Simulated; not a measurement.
**FeCo3: convergence and cost**

Aim, for FeCo3: sweep the functional.

Computed with an electronic-structure code (DFT PBE, scalar-relativistic, plane waves, PAW for the base; runs at other levels say so in their headings and inputs, unless a step's input says otherwise).

1 further run of the same task is left out (set aside as unsound or not needed).

### Step 1. The starting structure

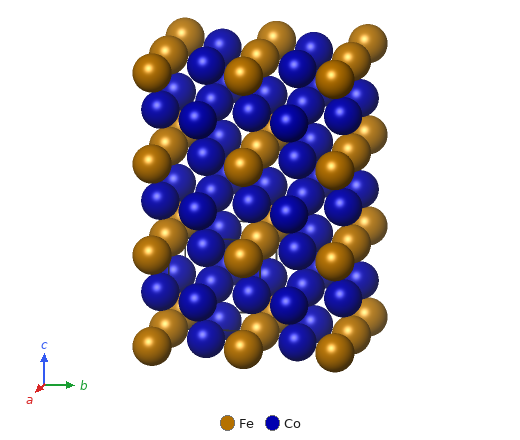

Start, viewed slightly off an axis; iron orange, cobalt blue. 2×2×3 cells are drawn. Atoms on the faces are drawn again on the opposite ones.

Structure file:

```cif
data_structure
_symmetry_space_group_name_H-M 'P 1'
_symmetry_Int_Tables_number 1
_cell_length_a 3.5357
_cell_length_b 3.5357
_cell_length_c 3.5357
_cell_angle_alpha 90.000
_cell_angle_beta 90.000
_cell_angle_gamma 90.000
_cell_volume 44.20
loop_
_atom_site_label
_atom_site_type_symbol
_atom_site_fract_x
_atom_site_fract_y
_atom_site_fract_z
_atom_site_occupancy
Fe1 Fe 0.00000 0.00000 0.00000 1
Co1 Co 0.50000 0.50000 0.00000 1
Co2 Co 0.50000 0.00000 0.50000 1
Co3 Co 0.00000 0.50000 0.50000 1
```

Source of the structure: the Materials Project (structure only). It is taken as it stands there.

### Step 2. The base input

File input.yaml:

```yaml
crystal:
  lattice:
    - [3.53570262, 0.0, 0.0]
    - [0.0, 3.53570262, 0.0]
    - [0.0, 0.0, 3.53570262]
  atoms:
    - { symbol: Fe, position: [0.0, 0.0, 0.0], spin: 2.92 }
    - { symbol: Co, position: [0.5, 0.5, 0.0], spin: 1.9 }
    - { symbol: Co, position: [0.5, 0.0, 0.5], spin: 1.9 }
    - { symbol: Co, position: [0.0, 0.5, 0.5], spin: 1.9 }
basis:
  ecutwfc: 420
kpoints:
  mp_grid: { grid: [12, 12, 12] }
hamiltonian:
  xc: pbe
scf:
  occupations: { method: gaussian, width: 0.1 }
output:
  forces: true
  stress: true
  eigenvalues: true
  populations: true
  write_density: true
  write_potential: true
  elf: true
  volumetric_format: npy
magnetization:
  spin_polarized: true
```

Its results, from an earlier run: -4964.7224 eV/atom at zero smearing, pressure 1.57 GPa, largest force 0.000 eV/Å, no gap on the mesh, site moments Fe +2.61, Co +1.68 (×3) μB, in 14 SCF cycles and 37 s.

### Step 3. Functional set to LDA

File input.yaml:

```yaml
crystal:
  lattice:
    - [3.53570262, 0.0, 0.0]
    - [0.0, 3.53570262, 0.0]
    - [0.0, 0.0, 3.53570262]
  atoms:
    - { symbol: Fe, position: [0.0, 0.0, 0.0], spin: 2.88 }
    - { symbol: Co, position: [0.5, 0.5, 0.0], spin: 1.85 }
    - { symbol: Co, position: [0.5, 0.0, 0.5], spin: 1.85 }
    - { symbol: Co, position: [0.0, 0.5, 0.5], spin: 1.85 }
basis:
  ecutwfc: 420
kpoints:
  mp_grid: { grid: [12, 12, 12] }
hamiltonian:
  xc: lda
scf:
  occupations: { method: gaussian, width: 0.1 }
output:
  forces: true
  stress: true
  eigenvalues: true
  populations: true
magnetization:
  spin_polarized: true
```

Started as:

```bash
dft run input.yaml --threads 1 --pin off --max-ram 2560MiB --backend cpu --events-out ev --progress --plain --runs-dir out
```

The log of the run, cut to the lines that bear on the results:

```text
Warning: RAYON_NUM_THREADS=1 ignored (pool sized by the plan → 1); use --threads N
[...]
Pseudopotentials: kind: paw
Pseudopotential: Fe, paw, valence charge 16, recommended cutoff 420 eV (normal), Fe.paw
Pseudopotential: Co, paw, valence charge 17, recommended cutoff 420 eV (normal), Co.paw
Functional definition: SPW92
[...]
Crystal: 4 atoms, lattice volume = 44.201 Å³
Basis set: ecut = 420 eV, 847 PW (Γ)
Bands: 46, of which v1, the nominal top of the filled ones, is band 34 counted from 1 (33 counted from 0)
Symmetry: 48 space group operations
Space group: Pm-3m (ITA 221), of the structure as read, at distance tolerance 3.5e-5 Å
Magnetic group: BNS 221.92 (UNI 1594), of the structure as read, at distance tolerance 3.5e-5 Å
k-points: 84 of 1728
[...]
Starting moments: Σ|m| = 8.43 μB on 4 of 4 sites
[...]
SCF iter   1: F=—  HF=-19607.468374 eV  |F-HF|=—  |Δ(HF+E_count)|=         —  Δρ=1.02e-1 (↑1.02e-1 ↓6.67e-2)  dr2=6.20e0  dr2_m=5.63e-1  M=6.584 μB ∫|m|=6.735 μB  β_m=0.30  ethr=3.10e-3  ⟨swp⟩=5.5  Hψ=24745  notcnv=0  defer=160
[...]
spin=Collinear: Kerker preconditioning applied to the charge; magnetization (m = ρ↑ − ρ↓) channel mixes plain (no charge-response kernel on spin).
[...]
SCF iter  13: F=-19607.925868 eV  HF=-19607.925868 eV  |F-HF|=1.52e-8  |Δ(HF+E_count)|=   8.45e-9  Δρ=3.99e-6 (↑2.75e-6 ↓3.99e-6)  dr2=1.82e-8  dr2_m=2.16e-10  M=7.177 μB ∫|m|=7.540 μB  ethr=5.96e-11  ⟨swp⟩=6.9  Hψ=30525  notcnv=0
[...]
SCF converged after 13 iterations
Magnetization: 7.1773 μB (37.0887 up, 29.9113 down)
Absolute magnetization: 7.5415 μB (∫|ρ↑−ρ↓|, with the PAW one-centre terms)
Spin contamination: 0.0903 ħ² per cell (⟨S²⟩ above its minimum at these occupations)
Per-site moments (μB) at R_I (Å): [(2.5164852589773963, 1.0312992107801802), (1.6027912050307778, 1.0312992107801802), (1.6027912050307787, 1.0312992107801802), (1.6027912050307782, 1.0312992107801802)]
Free energy (F): -19607.925868 eV
[...]
E sigma→0 (E₀):  -19607.915205 eV
Entropy (-TS):   -0.021326 eV (-5.331 meV/atom)
Fermi energy:    18.079966 eV
[...]
--- Forces (eV/Å), atoms counted from 1 ---
  atom   1  Fe    -0.00000000     0.00000000     0.00000000
  atom   2  Co    -0.00000000    -0.00000000     0.00000000
  atom   3  Co    -0.00000000    -0.00000000    -0.00000000
  atom   4  Co     0.00000000     0.00000000     0.00000000
[...]
--- Stress (GPa, compression-positive) ---
      -16.951470       0.000000       0.000000
        0.000000     -16.951470       0.000000
        0.000000       0.000000     -16.951470
  P = ⅓ Tr σ = -16.9515 GPa (-169.515 kbar)
--- Band table (eV; the first three rows and the last of 168) ---
[...]
--- Löwdin populations: 4 sites ---
  site symbol       q [e]    m [muB]
     0     Fe     15.7976     2.5732
     1     Co     16.7758     1.6028
     2     Co     16.7758     1.6028
     3     Co     16.7758     1.6028
  spilling = 0.013060 (of n_electrons = 67.000000)
```

Run time: 34 s. Hardware: 1 thread of Intel Xeon Platinum 8259CL at 2.50GHz (Skylake/Cascade Lake), shared host; peak memory 0.62 GiB.

This run gives -4901.9788 eV/atom at zero smearing, pressure -16.95 GPa and no gap on the mesh. Site moments in spheres: Fe +2.52, Co +1.60 (×3) μB; cell moment 7.18 μB.

### Step 4. Functional: PBEsol

input.yaml, as its differences from that of step 3:

```diff
@@ -15,3 +15,3 @@
 hamiltonian:
-  xc: lda
+  xc: pbesol
 scf:
```

Started as:

```bash
dft run input.yaml --threads 1 --pin off --max-ram 2560MiB --backend cpu --events-out ev --progress --plain --runs-dir out
```

The log of the run:

```text
Warning: RAYON_NUM_THREADS=1 ignored (pool sized by the plan → 1); use --threads N
Engine: dft, x86_64-unknown-linux-gnu
[... 3 set-up lines as earlier in the session ...]
Functional definition: PBEsol
  exchange = pbesol_x
  correlation = pbesol_c
Crystal: 4 atoms, lattice volume = 44.201 Å³
Basis set: ecut = 420 eV, 847 PW (Γ), exchange–correlation on 48×48×48 points (8 copies of the dense FFT grid, shifted against one another)
Bands: 46, of which v1, the nominal top of the filled ones, is band 34 counted from 1 (33 counted from 0)
[... 2 set-up lines as earlier in the session ...]
Magnetic group: BNS 221.92 (UNI 1594), of the structure as read, at distance tolerance 3.5e-5 Å
k-points: 84 of 1728
Non-local potential: Fe, projectors of the file, l = 0: 3, l = 1: 2, l = 2: 3, l = 3: 1
Non-local potential: Co, projectors of the file, l = 0: 3, l = 1: 2, l = 2: 3, l = 3: 1
PAW form: soft (Blöchl's): semilocal exchange-correlation on the pseudo side does not see the compensation charge
PAW frozen core: Fe, regenerated for the run's functional, and the local potential with it (the file was generated under x = pbe(κ = 0.804, μ = 0.2195149727645171), c = pbe(β = 0.06672455060314922))
PAW frozen core: Co, regenerated for the run's functional, and the local potential with it (the file was generated under x = pbe(κ = 0.804, μ = 0.2195149727645171), c = pbe(β = 0.06672455060314922))
PAW one-centre angular grid: Fe, 590 points (default); XC on 64 Gauss nodes
PAW one-centre angular grid: Co, 590 points (default); XC on 64 Gauss nodes
Initial density: superposition of atomic densities (chi_scale 0.1, normalization cell)
Starting moments: Σ|m| = 8.43 μB on 4 of 4 sites
Initial wavefunctions: pseudopotential atomic-orbital guess
Functional: x = pbesol(κ = 0.804, μ = 0.12345679012345678), c = pbesol(β = 0.046)
SCF iter   1: F=—  HF=-19727.340449 eV  |F-HF|=—  |Δ(HF+E_count)|=         —  Δρ=8.60e-2 (↑7.49e-2 ↓8.60e-2)  dr2=6.08e0  dr2_m=2.75e-1  M=7.255 μB ∫|m|=7.452 μB  β_m=0.30  ethr=3.10e-3  ⟨swp⟩=5.5  Hψ=24716  notcnv=0  defer=159
Mixer restart at iter 1: flushing history
preconditioner: auto → Kerker (q_TF=auto, 2.924 Å⁻¹)  [metal: Δε(μ)=0.004 eV  Ē_g=8.761 eV  σ=0.100 eV  W_gap=0.02  n_scr=18 (ndim 8)  ℏωp=33.0 eV  f_vac=0.000  D(μ)=5.31/eV (n_scr^D=80)]
spin=Collinear: Kerker preconditioning applied to the charge; magnetization (m = ρ↑ − ρ↓) channel mixes plain (no charge-response kernel on spin).
SCF iter   2: F=—  HF=-19725.244887 eV  |F-HF|=—  |Δ(HF+E_count)|=    2.10e0  Δρ=4.38e-2 (↑1.51e-2 ↓4.38e-2)  dr2=4.45e-1  dr2_m=2.96e-1  M=7.760 μB ∫|m|=8.026 μB  β_m=0.35  ethr=3.10e-3  ⟨swp⟩=2.2  Hψ=13156  notcnv=0  defer=776
SCF iter   3: F=—  HF=-19726.182907 eV  |F-HF|=—  |Δ(HF+E_count)|=   9.38e-1  Δρ=2.09e-2 (↑2.09e-2 ↓1.74e-2)  dr2=3.83e-2  dr2_m=1.25e-1  M=7.723 μB ∫|m|=8.057 μB  β_m=0.56  ethr=6.64e-4  ⟨swp⟩=2.0  Hψ=9305  notcnv=0  defer=777
SCF iter   4: F=—  HF=-19727.321654 eV  |F-HF|=—  |Δ(HF+E_count)|=    1.14e0  Δρ=1.73e-2 (↑1.73e-2 ↓9.87e-3)  dr2=1.30e-1  dr2_m=2.60e-2  M=7.575 μB ∫|m|=7.986 μB  β_m=0.78  ethr=5.71e-5  ⟨swp⟩=2.0  Hψ=14838  notcnv=0  defer=776
SCF iter   5: F=—  HF=-19727.681976 eV  |F-HF|=—  |Δ(HF+E_count)|=   3.60e-1  Δρ=9.78e-3 (↑9.78e-3 ↓4.07e-3)  dr2=5.22e-2  dr2_m=4.14e-3  M=7.426 μB ∫|m|=7.898 μB  β_m=0.61  ethr=5.71e-5  ⟨swp⟩=2.0  Hψ=14887  notcnv=0  defer=777
SCF iter   6: F=—  HF=-19727.686419 eV  |F-HF|=—  |Δ(HF+E_count)|=   4.44e-3  Δρ=3.16e-3 (↑3.16e-3 ↓1.45e-3)  dr2=6.11e-3  dr2_m=8.53e-4  M=7.387 μB ∫|m|=7.866 μB  β_m=0.79  ethr=5.71e-5  ⟨swp⟩=2.0  Hψ=13561  notcnv=0  defer=784
SCF iter   7: F=—  HF=-19727.690871 eV  |F-HF|=—  |Δ(HF+E_count)|=   4.45e-3  Δρ=1.27e-3 (↑8.59e-4 ↓1.27e-3)  dr2=1.15e-3  dr2_m=1.50e-4  M=7.375 μB ∫|m|=7.864 μB  β_m=0.85  ethr=9.12e-6  ⟨swp⟩=2.1  Hψ=10906  notcnv=0  defer=783
SCF iter   8: F=—  HF=-19727.691269 eV  |F-HF|=—  |Δ(HF+E_count)|=   3.97e-4  Δρ=5.78e-4 (↑5.78e-4 ↓4.88e-4)  dr2=3.84e-4  dr2_m=2.45e-6  M=7.371 μB ∫|m|=7.864 μB  β_m=0.92  ethr=1.72e-6  ⟨swp⟩=1.8  Hψ=9283  notcnv=0  defer=784
SCF iter   9: F=—  HF=-19727.691237 eV  |F-HF|=—  |Δ(HF+E_count)|=   3.19e-5  Δρ=3.83e-4 (↑9.39e-5 ↓3.83e-4)  dr2=7.02e-5  dr2_m=1.04e-5  M=7.367 μB ∫|m|=7.860 μB  β_m=0.94  ethr=5.73e-7  ⟨swp⟩=2.0  Hψ=10208  notcnv=0  defer=783
SCF iter  10: F=—  HF=-19727.691244 eV  |F-HF|=—  |Δ(HF+E_count)|=   6.94e-6  Δρ=1.52e-4 (↑5.69e-5 ↓1.52e-4)  dr2=1.43e-5  dr2_m=1.06e-6  M=7.366 μB ∫|m|=7.861 μB  β_m=0.97  ethr=1.05e-7  ⟨swp⟩=1.4  Hψ=7969  notcnv=0  defer=784
SCF iter  11: F=—  HF=-19727.691244 eV  |F-HF|=—  |Δ(HF+E_count)|=   8.20e-7  Δρ=1.51e-5 (↑1.03e-5 ↓1.51e-5)  dr2=1.40e-7  dr2_m=9.23e-9  M=7.367 μB ∫|m|=7.861 μB  β_m=0.98  ethr=2.13e-8  ⟨swp⟩=2.0  Hψ=10835  notcnv=0  defer=783
SCF iter  12: F=—  HF=-19727.691244 eV  |F-HF|=—  |Δ(HF+E_count)|=   4.96e-8  Δρ=6.32e-6 (↑2.18e-6 ↓6.32e-6)  dr2=1.30e-8  dr2_m=3.71e-9  M=7.367 μB ∫|m|=7.861 μB  β_m=0.99  ethr=2.09e-10  ⟨swp⟩=2.0  Hψ=12035  notcnv=0  defer=783
SCF iter  13: F=-19727.691244 eV  HF=-19727.691244 eV  |F-HF|=1.30e-8  |Δ(HF+E_count)|=   4.25e-9  Δρ=4.11e-6 (↑2.11e-6 ↓4.11e-6)  dr2=1.46e-8  dr2_m=9.23e-10  M=7.367 μB ∫|m|=7.861 μB  ethr=1.94e-11  ⟨swp⟩=6.9  Hψ=29835  notcnv=0
SCF 1 converged in 13 iterations: F = -19727.691244 eV  dr2 = 1.46e-8
SCF converged after 13 iterations
Magnetization: 7.3667 μB (37.1833 up, 29.8167 down)
Absolute magnetization: 7.8626 μB (∫|ρ↑−ρ↓|, with the PAW one-centre terms)
Spin contamination: 0.1158 ħ² per cell (⟨S²⟩ above its minimum at these occupations)
Per-site moments (μB) at R_I (Å): [(2.5915329986359006, 1.0312992107801802), (1.661800391780046, 1.0312992107801802), (1.6618003917800444, 1.0312992107801802), (1.661800391780044, 1.0312992107801802)]
Free energy (F): -19727.691244 eV
Harris-Foulkes:  -19727.691244 eV  (|F-HF|=1.30e-8)
Internal energy: -19727.670155 eV  (E = F + TS)
E sigma→0 (E₀):  -19727.680700 eV
Entropy (-TS):   -0.021090 eV (-5.272 meV/atom)
Fermi energy:    18.387688 eV
--- Per-component energies (eV) ---
  E_band       = -956.588328
  E_kinetic    = 1710.485232
  E_local      = -10614.067306  (includes V_loc(G=0)·N_el)
  E_nonlocal   = 1588.225406
  E_hartree    = 4440.855644
  E_xc         = -589.763761
  E_vxc        = -764.152367  (∫ρ·V_xc dr)
  E_paw        = -5783.103637  (= ΣΔE_a)
  E_vpaw       = -1758.796675  (= ΣTr[D̂ρ^β])
  E_aug_tail   = 0.000982  (compensation charges beyond the density's cutoff)
  E_ewald      = -10481.047173
  E_core_change = 0.744459  (= ΣΔE_core)
  E_smearing   = -0.021090  (= −TS)
  E_closure    = 0.000000  (closes the sum)
  Σ components = -19727.691244   (vs F -19727.691244, Δ=0.00e0)
--- Forces (eV/Å), atoms counted from 1 ---
  atom   1  Fe    -0.00000000     0.00000000    -0.00000000
  atom   2  Co     0.00000000     0.00000000     0.00000000
  atom   3  Co     0.00000000    -0.00000000     0.00000000
  atom   4  Co     0.00000000    -0.00000000     0.00000000
  max |Σ_I F_I| component: 1.91e-28 eV/Å
--- Stress (GPa, compression-positive) ---
       -8.476540      -0.000000       0.000000
        0.000000      -8.476540       0.000000
       -0.000000       0.000000      -8.476540
  P = ⅓ Tr σ = -8.4765 GPa (-84.765 kbar)
--- Band table (eV; the first three rows and the last of 168) ---
  k-point 0 ↑: bands = ["-77.3066", "-77.2555", "-77.2555", "-69.6634", "-40.7959", "-40.7959", "-40.7959", "-40.6269", "-40.6269", "-40.6269", "-40.5831", "-40.5831", "-40.5831", "-35.8343", "-35.8343", "-35.8343", "9.3912", "13.1054", "13.1054", "13.2410", "13.8283", "13.8283", "13.8283", "15.8213", "15.8213", "15.8213", "16.8662", "16.8662", "17.6232", "17.7079", "17.7079", "17.9860", "17.9860", "17.9860", "18.1951", "18.1951", "18.1951", "20.8100", "20.8100", "20.8100", "27.8876", "27.8876", "28.0095", "32.7926", "32.7926", "32.7926"]
  k-point 1 ↑: bands = ["-77.3059", "-77.2562", "-77.2555", "-69.6634", "-40.7940", "-40.7940", "-40.7927", "-40.6275", "-40.6275", "-40.6271", "-40.5865", "-40.5844", "-40.5844", "-35.8348", "-35.8344", "-35.8344", "9.4830", "13.1341", "13.1552", "13.2809", "13.8591", "13.8638", "13.8638", "15.7834", "15.8500", "15.8500", "16.8316", "16.8792", "17.5872", "17.6631", "17.6843", "17.8035", "17.8035", "17.9861", "18.0766", "18.0766", "18.1951", "20.3528", "21.1290", "21.1290", "27.9039", "27.9757", "28.5260", "32.4530", "32.4530", "32.5180"]
  k-point 2 ↑: bands = ["-77.3036", "-77.2584", "-77.2554", "-69.6634", "-40.7886", "-40.7886", "-40.7832", "-40.6293", "-40.6293", "-40.6275", "-40.5965", "-40.5877", "-40.5877", "-35.8363", "-35.8347", "-35.8347", "9.7551", "13.1927", "13.2980", "13.4085", "13.9497", "13.9704", "13.9704", "15.6737", "15.9361", "15.9361", "16.7325", "16.9178", "17.2936", "17.2936", "17.4674", "17.5333", "17.6313", "17.8957", "17.8957", "17.9864", "18.1953", "19.3100", "21.8812", "21.8812", "27.9557", "28.0204", "29.9736", "31.4147", "31.4147", "31.8524"]
  k-point 83 ↓: bands = ["-75.2555", "-75.2555", "-75.2555", "-66.6595", "-38.9126", "-38.7946", "-38.7946", "-38.7946", "-38.6274", "-38.6274", "-38.5994", "-38.5994", "-38.5994", "-32.9048", "-32.9048", "-32.9048", "14.2281", "14.2281", "14.2281", "14.3235", "17.3552", "17.3552", "17.3552", "17.5058", "17.5058", "17.5058", "17.6859", "17.6859", "18.0191", "18.1625", "18.1625", "18.1625", "19.6398", "19.6398", "19.6398", "20.0913", "20.0913", "20.0913", "20.2112", "20.2112", "25.7152", "25.7152", "25.7152", "25.9849", "39.2732", "39.2732"]
--- Löwdin populations: 4 sites ---
  site symbol       q [e]    m [muB]
     0     Fe     15.7855     2.6420
     1     Co     16.7683     1.6566
     2     Co     16.7683     1.6566
     3     Co     16.7683     1.6566
  spilling = 0.013576 (of n_electrons = 67.000000)
```

Wall time 36 s (1 thread of Intel Xeon Platinum 8259CL at 2.50GHz (Skylake/Cascade Lake), shared host); peak memory 0.62 GiB.

Read-out: -4931.9202 eV/atom at zero smearing, pressure -8.48 GPa and no gap on the mesh. Site moments in spheres: Fe +2.59, Co +1.66 (×3) μB; cell moment 7.37 μB.

(Part 1 of 2 ends here.)
